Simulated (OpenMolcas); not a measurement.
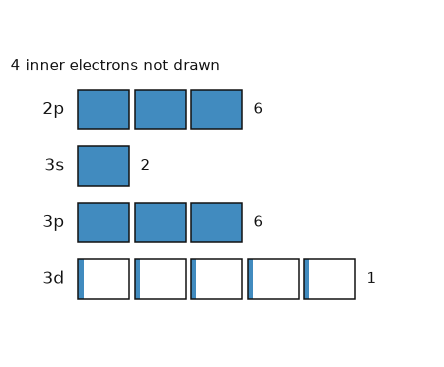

The outer shells of the leading configuration of the lowest level: a box for each of the 2l + 1 orbitals, shaded by the share of the shell that is filled, with the electron count at the right.

## Multiconfigurational calculation, with input and output: Ti³⁺

- system: Ti³⁺, among 6 point charges of −1 e at 2 Å, octahedron (Oh), whose field is part of the energies.
- method: state-averaged CASSCF, active space 1 electron in the shell 3d, basis ANO-RCC-VDZP, DKH2 scalar Hamiltonian, spin-orbit coupling by RASSI with atomic mean-field integrals (OpenMolcas)

## The program's output (extracts)
```
--- SEWARD ---
Basis set label: TI.ANO-RCC...5S4P2D1F.

      Electronic valence basis set:
      ------------------
      Associated Effective Charge  22.000000 au
      Associated Actual Charge     22.000000 au
      Nuclear Model: Point charge

      Shell  nPrim  nBasis  Cartesian Spherical Contaminant
         s      21       5        X
         p      15       4        X
         d      10       2                 X
         f       6       1                 X
                  Relativistic Douglas-Kroll-Hess integrals:
                    - DKH order of Hamiltonian: 2
                    - DKH order of Properties : 0
                  Atomic mean-field integrals
--- RASSCF ---
Wave function specifications:
      -----------------------------

      Number of closed shell electrons          18
      Number of electrons in active shells       1
      Max number of holes in RAS1 space          0
      Max nr of electrons in RAS3 space          0
      Number of inactive orbitals                9
      Number of active orbitals                  5
      Number of secondary orbitals              20
      Spin quantum number                      0.5
      State symmetry                             1
Orbital specifications:
      -----------------------

      Symmetry species                           1   2
                                                ag  au
      Frozen orbitals                            0   0
      Inactive orbitals                          3   6
      Active orbitals                            5   0
      RAS1 orbitals                              0   0
      RAS2 orbitals                              5   0
      RAS3 orbitals                              0   0
      Secondary orbitals                         7  13
      Deleted orbitals                           0   0
      Number of basis functions                 15  19
      Number of CSFs                             5
      Number of root(s) required                 5
      Iter CI   SX   CI       RASSCF       Energy    max ROT     max BLB   max BLB  Level Ln srch  Step   QN
          iter iter root      energy       change     param      element    value   shift minimum  type update
 Nr of preliminary CI iterations:   1
        1   1    5    0  -855.76501561    0.00E+00  -2.05E-01*   4  10 2 -2.33E-01*  0.34   0.00    SX    NO
        2   1    5    0  -855.84225711   -7.72E-02*  2.08E-02    6  12 2  5.35E-02*  0.45   0.00    SX    NO
        3   1    4    0  -855.84401945   -1.76E-03*  7.80E-03    6  12 2  5.47E-03*  0.45   0.00    SX    NO
        4   1    4    0  -855.84411440   -9.50E-05* -1.77E-03    5  11 2  2.09E-03*  0.45   0.00    SX    NO
        5   1    4    0  -855.84412071   -6.32E-06* -6.99E-04    5  11 2  4.74E-04*  0.45   1.35    QN   YES
        6   1    3    0  -855.84412119   -4.73E-07* -8.76E-06    5   8 2 -1.95E-05   0.45   1.00    QN   YES
        7   1    3    0  -855.84412119   -3.94E-10  -2.67E-06    4   7 2 -4.76E-06   0.45   1.30    QN   YES
      Convergence after  7 iterations
        8   1    3    0  -855.84412119   -2.65E-11  -2.67E-06    5   8 2 -1.27E-07   0.45   1.30    QN   YES
      Natural orbitals and occupation numbers for root  1
      sym 1:   1.000000   0.000000   0.000000   0.000000   0.000000
      Natural orbitals and occupation numbers for root  2
      sym 1:   0.000000   1.000000   0.000000   0.000000   0.000000
      Natural orbitals and occupation numbers for root  3
      sym 1:   0.000000   0.000000   0.000000   1.000000   0.000000
::    RASSCF root number  1 Total energy:   -855.85097562
::    RASSCF root number  2 Total energy:   -855.85097562
::    RASSCF root number  3 Total energy:   -855.85097562
::    RASSCF root number  4 Total energy:   -855.83383954
::    RASSCF root number  5 Total energy:   -855.83383954
--- RASSI ---
SPIN-FREE ENERGIES:
  (Shifted by EMIN (a.u.) =       -855.8509756230)

 SF State       Relative EMIN(au)   Rel lowest level(eV)    D:o, cm**(-1)      L_eff

     1             0.0000000000        0.0000000000              0.0000         2.0
     2             0.0000000000        0.0000000000              0.0000         2.0
     3             0.0000000000        0.0000000000              0.0000         2.0
     4             0.0171360864        0.4662966667           3760.9363         2.0
     5             0.0171360864        0.4662966667           3760.9363         2.0
     Dipole printing threshold changed to   1.00000000E+00
Eigenvalues of complex Hamiltonian:
   -----------------------------------
  (Shifted by EMIN (a.u.) =       -855.8509756230)

 SO State       Relative EMIN(au)   Rel lowest level(eV)    D:o, cm**(-1)     J-value

     1            -0.0003788948        0.0000000000              0.0000         1.7
     2            -0.0003788948        0.0000000000              0.0000         1.6
     3            -0.0003788948        0.0000000000              0.0000         1.4
     4            -0.0003788948        0.0000000000              0.0000         1.3
     5             0.0006758164        0.0287001529            231.4823         2.0
     6             0.0006758164        0.0287001529            231.4823         2.0
     7             0.0171770730        0.4777222212           3853.0896         2.1
     8             0.0171770730        0.4777222212           3853.0896         2.1
     9             0.0171770730        0.4777222212           3853.0896         1.2
    10             0.0171770730        0.4777222212           3853.0896         1.2
Weights of the five most important spin-orbit-free states for each spin-orbit state.

 SO State  Total energy (au)           Spin-free states, spin, and weights
 -------------------------------------------------------------------------------------------------------
    1        -0.000379       3 0.5  0.6651    2 0.5  0.1665    1 0.5  0.1661    5 0.5  0.0018    4 0.5  0.0006
    2        -0.000379       2 0.5  0.5238    1 0.5  0.2526    3 0.5  0.2212    5 0.5  0.0015    4 0.5  0.0009
    3        -0.000379       3 0.5  0.4439    1 0.5  0.4118    2 0.5  0.1420    4 0.5  0.0014    5 0.5  0.0009
    4        -0.000379       1 0.5  0.4998    2 0.5  0.4979    4 0.5  0.0018    5 0.5  0.0006    3 0.5  0.0000
    5         0.000676       1 0.5  0.3333    3 0.5  0.3333    2 0.5  0.3333    4 0.5  0.0000    5 0.5  0.0000
    6         0.000676       1 0.5  0.3333    2 0.5  0.3333    3 0.5  0.3333    4 0.5  0.0000    5 0.5  0.0000
    7         0.017177       5 0.5  0.9977    3 0.5  0.0012    2 0.5  0.0012    1 0.5  0.0000    4 0.5  0.0000
    8         0.017177       5 0.5  0.9977    3 0.5  0.0012    2 0.5  0.0012    1 0.5  0.0000    4 0.5  0.0000
    9         0.017177       4 0.5  0.9977    1 0.5  0.0016    2 0.5  0.0004    3 0.5  0.0004    5 0.5  0.0000
   10         0.017177       4 0.5  0.9977    1 0.5  0.0016    2 0.5  0.0004    3 0.5  0.0004    5 0.5  0.0000
 -------------------------------------------------------------------------------------------------------
```

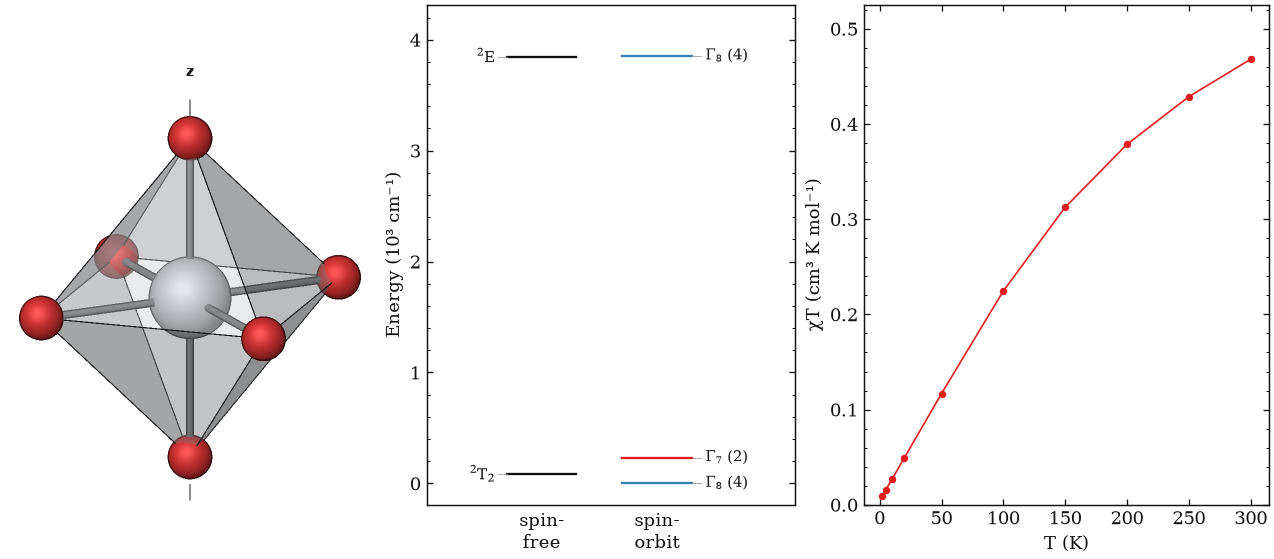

Ti³⁺ (3d) among 6 point charges of −1 e at 2 Å, arranged as: octahedron (Oh), with its levels and susceptibility. Labels give the representation in O, Td, D4 or D3 as the site allows (double group for half-integer spin) where it could be assigned and, in brackets, the degeneracy; spin-free states, where drawn, share the zero of the spin-orbit levels. Powder susceptibility by Van Vleck's formula. The ground level is Γ₈, 4-fold degenerate, 100 % from states of spin multiplicity 2. The next level lies at 231 cm⁻¹ (Γ₇). The lowest spin-free state is ²T₂, from the free-ion D term; of the same spin there follows at 3,760 cm⁻¹ (²E) above it. A ligand-field fit to the spin-free states gives |10Dq| = 3,760 cm⁻¹. χT is 0.00898 cm³ K mol⁻¹ at 2 K and 0.468 at 300 K, an effective moment of 1.94 μB.

## Input file
```
&GATEWAY
Coord
1

Ti 0.0 0.0 0.0
Basis=ANO-RCC-VDZP
Group=XYZ
NoMove
AngMom=0.0 0.0 0.0
AMFI
XField
3 Angstrom 0
2.000000 0.000000 0.000000 -1.000000
0.000000 2.000000 0.000000 -1.000000
0.000000 0.000000 2.000000 -1.000000
&SEWARD
&RASSCF
FileOrb=start.orb
Symmetry=1
Spin=2
nActEl=1 0 0
Inactive=3 6
Ras2=5 0
CIRoot=5 5 1
SDav=5
CIMx=300
Iter=120 100
PrWF=0.3
OrbListing=Nothing
MaxOrb=0
>>> COPY $Project.JobIph JOB001
&RASSI
NrOfJobIphs=1 5
1 2 3 4 5
IphNames
JOB001
EJob
SpinOrbit
DIPRint=1.0
SOCoupling=1000.0
Subsets=2
Property=9
'ANGMOM' 1 'ANGMOM' 2 'ANGMOM' 3 'MLTPL  1' 1 'MLTPL  1' 2 'MLTPL  1' 3
'AMFI' 1 'AMFI' 2 'AMFI' 3
SOProperty=3
'ANGMOM' 1 'ANGMOM' 2 'ANGMOM' 3
```

The file start.orb holds starting orbitals from an earlier step. A driver script formed the levels outside the program, from RASSI's spin-orbit matrix and the active-space energies, averaged over the components of each term or state.

Launched with:
```bash
OMP_NUM_THREADS=1 MOLCAS_MEM=1689 MOLCAS_PROJECT=a pymolcas a.inp > a.log  # once for each step of the input, in one work folder
```

## Summary

| quantity | value |
| --- | --- |
| outcome | converged |
| energy of the lowest spin-free term | −855.85098 hartree |
| energy of the lowest spin-orbit level | −855.85135 hartree |
| largest spread among components of a term | 0.0 cm⁻¹ |
| hardware | 1 thread of Arm Neoverse V2, 128 GiB of memory available, shared host |
| wall time | 1.3 s |

## Remarks

Limits: point charges lack covalency, field too small at true ligand charges.
